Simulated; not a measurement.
# Cost against accuracy in the optics of TiSeS (model structure)

Aim: to see which settings the spectrum of TiSeS (model structure) depends on, and what each costs. The cell was made here by substitution or stacking, whether or not such a phase is known.

Main program and level: unnamed code; DFT, PBE, plane-wave PAW, default files, scalar-relativistic, independent-particle optical response without local fields.

## Step 1: Starting point

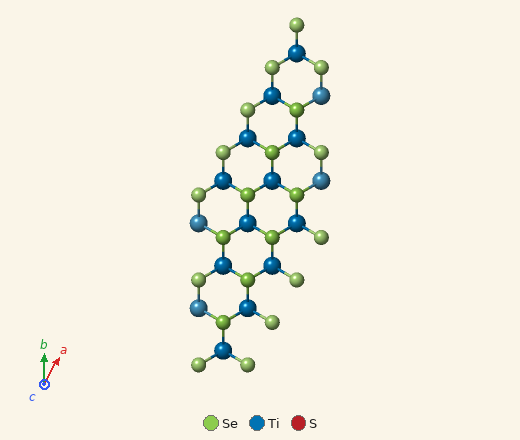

The cell as given, from above (selenium green, titanium blue, sulfur red). 3×2×1 cells are drawn. S lies hidden behind other atoms in this view. Some periodic images of atoms are drawn too.

The cell holds 3 atoms: 1 Se, 1 Ti and 1 S. Cell: a = 3.470 Å, b = 6.011 Å, c = 30.041 Å, α = 90.0°, β = 90.0°, γ = 30.0°. The S of the upper face replaced by Se in a single layer of TiS2. Vacuum lies along c. The height across the vacuum is the one that the program set for its solve, not the one typed.

Structure file:

```cif
data_structure
_symmetry_space_group_name_H-M 'P 1'
_symmetry_Int_Tables_number 1
_cell_length_a 3.4703
_cell_length_b 6.0108
_cell_length_c 30.0408
_cell_angle_alpha 90.000
_cell_angle_beta 90.000
_cell_angle_gamma 30.000
_cell_volume 313.31
loop_
_atom_site_label
_atom_site_type_symbol
_atom_site_fract_x
_atom_site_fract_y
_atom_site_fract_z
_atom_site_occupancy
Se1 Se 0.00000 0.33333 0.36835 1
Ti2 Ti 0.00000 0.00000 0.31641 1
S3 S 0.00000 0.33333 0.26448 1
```

## Step 2: Relaxation

Spectra hang on bond lengths, so the cell is first brought to its minimum.

This step: DFT, PBE, plane-wave PAW, default files, scalar-relativistic, relaxation.

Contents of input.yaml:

```yaml
crystal:
  lattice:
    - [3.47031445, 0.0, 0.0]
    - [5.20547166, 3.00538046, 0.0]
    - [0.0, 0.0, 19.01053585]
  atoms:
    - { symbol: Se, position: [0.0, 0.33333333, 0.58206975] }
    - { symbol: Ti, position: [0.0, 0.0, 0.5] }
    - { symbol: S, position: [0.0, 0.33333333, 0.41793025] }
  periodic: [true, true, false]
kpoints:
  mp_grid: { grid: [15, 15, 1] }
scf:
  occupations: { method: fermi_dirac, width: 0.05 }
hamiltonian:
  xc: pbe
  pseudopotentials: { kind: paw }
output:
  forces: true
  stress: true
relax:
  f_tol: 0.02
  max_steps: 50
  cell: {}
```

Command:

```
$ dft run input.yaml --threads 4 --pin off --max-ram 8192MiB --backend cpu --events-out ev --progress --plain --runs-dir out
```

Numbers of over 12 decimals in the logs are rounded to 6 here.

The program printed:

```text
[...]
F+E_penalty+E_count = -8874.07965497 eV   max|allowed force component| = 1.782e-2 eV/Å   (the final SCF, on the basis selected at the relaxed cell)
  cell:  # Å, volume = 304.4167 Å³
    - [3.420688, 8.53640932661605e-9, 0]
    - [5.131032, 2.962403, 0]
    - [0, 0, 30.040760]
  atoms:
    - { symbol: Se, position: [0, 0.333333, 0.369906] }
    - { symbol: Ti, position: [-2.5510167707060816e-18, 7.401486844322395e-17, 0.313181] }
    - { symbol: S, position: [0, 0.333333, 0.266151] }
[key lines of the parts left out:]
SCF converged after 7 iterations
Free energy (F): -8874.079655 eV
Fermi energy:    -6.002865 eV
P = ½ c Tr σ = -0.0311 N/m
```

Run time: 21 s. Hardware: 4 threads of Intel Xeon Platinum 8375C at 2.90GHz (Ice Lake), shared host; peak memory 0.78 GiB.

With the open boundary the program solves in a cell lengthened to 30.0 Å along the normal; volumes below are of that cell.

The steps of the relaxation:

```
step  energy less that of the first step (eV)  largest force component (eV/Å)  volume (Å³)
   1                                   0.0000                          1.7975       313.31
   2                                  -0.1490                          0.2180       305.35
   3                                  -0.1483                          0.2372       305.52
   4                                  -0.1519                          0.0178       304.42
  5*                                  -0.1518                          0.0178       304.42
```

Relaxation steps marked * repeat the geometry before them on a plane-wave basis chosen anew for their cell, so energy and pressure can jump there. Relaxation step 3 was tried and not accepted.

The run keeps the 6 symmetry operations that it works with, so distortions that break them were not tested.

```
cell as run  before  after  change
      a (Å)   3.470  3.421  -1.4 %
      b (Å)   6.011  5.925  -1.4 %
```

The atoms that moved most (Å, along periodic axes as changes of fractional coordinates times the final cell, across vacuum about the mean position):

```
atom     dx     dy      dz  length
 Ti2  0.000  0.000  -0.097   0.097
  S3  0.000  0.000   0.050   0.050
 Se1  0.000  0.000   0.047   0.047
```

The relaxed structure:

```cif
data_structure
_symmetry_space_group_name_H-M 'P 1'
_symmetry_Int_Tables_number 1
_cell_length_a 3.4207
_cell_length_b 5.9248
_cell_length_c 30.0408
_cell_angle_alpha 90.000
_cell_angle_beta 90.000
_cell_angle_gamma 30.000
_cell_volume 304.42
loop_
_atom_site_label
_atom_site_type_symbol
_atom_site_fract_x
_atom_site_fract_y
_atom_site_fract_z
_atom_site_occupancy
Se1 Se 0.00000 0.33333 0.36991 1
Ti2 Ti 0.00000 0.00000 0.31318 1
S3 S 0.00000 0.33333 0.26615 1
```

The relaxation ends with a largest force component of 0.018 eV/Å.

## Step 3: Spectrum

The spectrum is a sum over vertical transitions between filled and empty bands at the fixed density, so many empty bands are needed.

This step: DFT, PBE, plane-wave PAW, default files, scalar-relativistic, independent-particle optical response without local fields.

Contents of input.yaml:

```yaml
crystal:
  lattice:
    - [3.4206877955, 8.5e-09, 0.0]
    - [5.1310316858, 2.9624025421, 0.0]
    - [0.0, 0.0, 30.0407596983]
  atoms:
    - { symbol: Se, position: [0.0, 0.3333333333, 0.3699058009] }
    - { symbol: Ti, position: [0.0, 0.0, 0.3131807234] }
    - { symbol: S, position: [0.0, 0.3333333333, 0.2661505809] }
  periodic: [true, true, false]
kpoints:
  mp_grid: { grid: [15, 15, 1] }
scf:
  occupations: { method: fixed }
hamiltonian:
  xc: pbe
  pseudopotentials: { kind: paw }
output:
  optics:
    e_range: [0, 12]
    de: 0.05
    sigma: 0.1
    nscf_kmesh: { grid: [27, 27, 1] }
    bands: { spectra_wanted_up_to: 12 }
```

The program printed:

```text
[...]
Crystal: 3 atoms, lattice volume = 304.417 Å³
Basis set: ecut = 420 eV, 5921 PW (Γ)
Bands: 21, of which v1, the nominal top of the filled ones, is band 17 counted from 1 (16 counted from 0)
[...]
k-points: 27 of 225 (time reversal used)
[...]
SCF 1 converged in 14 iterations: F = -8874.079645 eV  dr2 = 8.07e-12
[...]
SCF converged after 14 iterations
Free energy (F): -8874.079645 eV
[...]
Fermi energy:    -6.262922 eV
[...]
(head of the table of spectra)
# eps_inf(xx yy zz) = 4.464232 4.464232 2.796513
# eps_inf_bands = all
# eps_inf_summed_bands(xx yy zz) = 4.451068 4.451068 2.783922
# eps_inf_completed(xx yy zz) = 4.464232 4.464232 2.796513
# k_sum = mesh_cells
# eps2_relative_error = 0.0086
# eps_inf_relative_error = 0.0040
# f_sum_n_eff(xx yy zz) = 17.620714 17.620714 17.658734 of n_electrons = 34.000000
# f_sum_n_eff_momentum_only(xx yy zz) = 17.341423 17.341423 17.376285
# n_bands = 51
# n_bands_set_by = photon_energy
# valid_up_to_ev = 15.939456
# evaluated_top_ev = 77.100000
# all_electron_strengths = true
# band_completion = completed
# lanczos_steps = 7
# wanted_up_to_ev = 12.000000
# change_inside_cells = 0.0002 (estimated)
```

The job ended after 56 s (4 threads; peak memory 1.9 GiB).

Read-outs, printed or worked out from the files:

| Property | Result |
| --- | --- |
| static polarisability along x | 8.281 Å |
| onset (0.5 % absorbance, or the direct gap if higher) | 0.9456 eV |
| strongest absorbance peak | 3.633 eV |
| peak absorbance | 18.24 % |
| least direct gap on the mesh | 0.9456 eV |
| bands summed | 51 |
| spectra valid up to | 15.94 eV |
| program's estimate of the k-sum error in Im epsilon | 0.86 % |
| electrons in the f-sum | 17.62 |

The absorbance of the free sheet, E ∥ x or y has structure finer than the step of the table below, so its rows give means over 0.5 eV, whole bins alone (the curve runs from 0 to 12 eV). Peaks (eV: height): 1.05: 9.44, 3.00: 17.7, 3.65: 18.2, 4.50: 15.3, 5.50: 14.7, 9.15: 16.4, 11.65: 11.9.

Table of absorbance of the free sheet, E ∥ x or y by photon energy; means over each step:

```
photon energy (eV)  absorbance of the free sheet, E ∥ x or y (%)
               0.5                                       0.00297
               1.0                                          5.71
               1.5                                          3.77
               2.0                                         0.882
               2.5                                          4.07
               3.0                                          15.2
               3.5                                          15.1
               4.0                                          14.7
               4.5                                          12.5
               5.0                                          9.27
               5.5                                          12.0
               6.0                                          4.63
               6.5                                          3.02
               7.0                                          4.32
               7.5                                          3.18
               8.0                                          6.53
               8.5                                          9.51
               9.0                                          13.5
               9.5                                          13.7
              10.0                                          14.0
              10.5                                          10.4
              11.0                                          10.5
              11.5                                          10.8
```

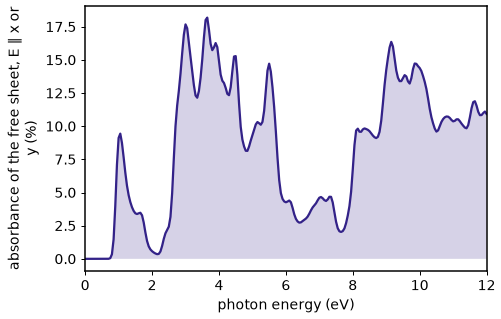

Absorbance of the free sheet, E ∥ x or y, plotted against photon energy.

## Step 4: Biaxial strain, x +2.0 %, y +2.0 %

Deforming the cell changes overlaps and with them gaps and oscillator strengths.

input.yaml: that of step 3 with these lines changed.

```diff
@@ -2,4 +2,4 @@
   lattice:
-    - [3.4206877955, 8.5e-09, 0.0]
-    - [5.1310316858, 2.9624025421, 0.0]
+    - [3.4891015514, 8.7e-09, 0.0]
+    - [5.2336523195, 3.0216505929, 0.0]
     - [0.0, 0.0, 30.0407596983]
```

The program printed:

```text
[...]
Crystal: 3 atoms, lattice volume = 316.715 Å³
Basis set: ecut = 420 eV, 6191 PW (Γ)
Bands: 21, of which v1, the nominal top of the filled ones, is band 17 counted from 1 (16 counted from 0)
[...]
k-points: 27 of 225 (time reversal used)
[...]
SCF 1 converged in 16 iterations: F = -8874.048947 eV  dr2 = 4.97e-13
[...]
SCF converged after 16 iterations
Free energy (F): -8874.048947 eV
[...]
Fermi energy:    -6.399788 eV
[...]
(head of the table of spectra)
# eps_inf(xx yy zz) = 4.067763 4.067763 2.759094
# eps_inf_bands = all
# eps_inf_summed_bands(xx yy zz) = 4.054360 4.054360 2.746224
# eps_inf_completed(xx yy zz) = 4.067763 4.067763 2.759094
# k_sum = mesh_cells
# eps2_relative_error = 0.0068
# eps_inf_relative_error = 0.0039
# f_sum_n_eff(xx yy zz) = 17.548379 17.548379 17.575429 of n_electrons = 34.000000
# f_sum_n_eff_momentum_only(xx yy zz) = 17.265284 17.265284 17.297679
# n_bands = 51
# n_bands_set_by = photon_energy
# valid_up_to_ev = 15.699648
# evaluated_top_ev = 77.050000
# all_electron_strengths = true
# band_completion = completed
# lanczos_steps = 8
# wanted_up_to_ev = 12.000000
# change_inside_cells = 0.0003 (estimated)
```

Run time: 65 s. Hardware: 4 threads; peak memory 1.9 GiB.

This step gave:

- static polarisability along x: 7.334 Å
- onset (0.5 % absorbance, or the direct gap if higher): 1.004 eV
- strongest absorbance peak: 3.533 eV
- peak absorbance: 18.12 %
- least direct gap on the mesh: 1.004 eV
- spectra valid up to: 15.70 eV
- program's estimate of the k-sum error in Im epsilon: 0.68 %
- electrons in the f-sum: 17.55

The atoms keep their fractional positions in the strained cell; they aren't relaxed.

The absorbance of the free sheet has structure finer than the step of the table below, so its rows give means over 1 eV, whole bins alone (the curve runs from 0 to 12 eV). Peaks (eV: height): base run 1.1: 9.44, 3.0: 17.7, 3.6: 18.2, 4.5: 15.3, 5.5: 14.7, 9.2: 16.4, 11.7: 11.9; biaxial strain, x +2.0 %, y +2.0 % 1.1: 9.04, 3.0: 15.9, 3.5: 18.1, 4.2: 15.9, 5.3: 13.5, 8.0: 11.0, 9.1: 15.8.

The runs together. The absorbance of the free sheet by photon energy; means over each step:

```
photon energy (eV)  base run (%)  biaxial strain, x +2.0 %, y +2.0 % (%)
                 1          3.91                                    3.20
                 2          1.68                                    1.98
                 3          12.5                                    13.4
                 4          15.0                                    14.2
                 5          10.5                                    10.6
                 6          6.00                                    3.83
                 7          3.99                                    3.87
                 8          6.25                                    7.11
                 9          12.5                                    12.6
                10          13.0                                    11.8
                11          10.3                                    10.4
```

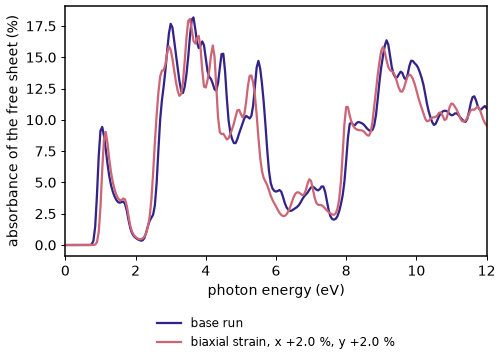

Absorbance of the free sheet, plotted against photon energy.

The static polarisability goes from 8.28 to 7.33 Å, the least direct gap goes from 0.946 to 1.00 eV, the onset goes from 0.946 to 1.00 eV and the strongest peak goes from 3.63 to 3.53 eV, at about the same cost.

## Step 5: Results

```json
{"static polarisability along x": "8.28 Å", "onset (0.5 % absorbance, or the direct gap if higher)": "0.946 eV", "strongest absorbance peak": "3.63 eV", "peak absorbance": "18.2 %"}
```

What this shows: The static polarisability moves in “biaxial strain, x +2.0 %, y +2.0 %” (-11 %). Lines 0.1 eV wide carry a tail of absorption under the direct gap, past the threshold already at 0.81 eV. Excitons and phonon-assisted transitions are missing, and so are local fields; PBE gaps are as a rule too small, which pulls the onset down and the polarisability up. In the base run ε includes the program's bounded estimate of what the bands above those summed add. In the base run the cell is 30.0 Å high, and the in-plane polarisability is (ε − 1) times that height over 4π; a run in another cell uses its own height. Besides steps told in other documents, this task had 1 step that ran out of time; those not told in a step above aren't shown.

[Logs are printed without paths, hosts, clocks, repeated set-up lines and the standing remarks that a program may print on its own settings, such as how far it seeks lower states.]

[Hosts, paths, dates, database ids (printed as entryN), source tags and the programs' standing remarks are cut or masked in the printed files.]
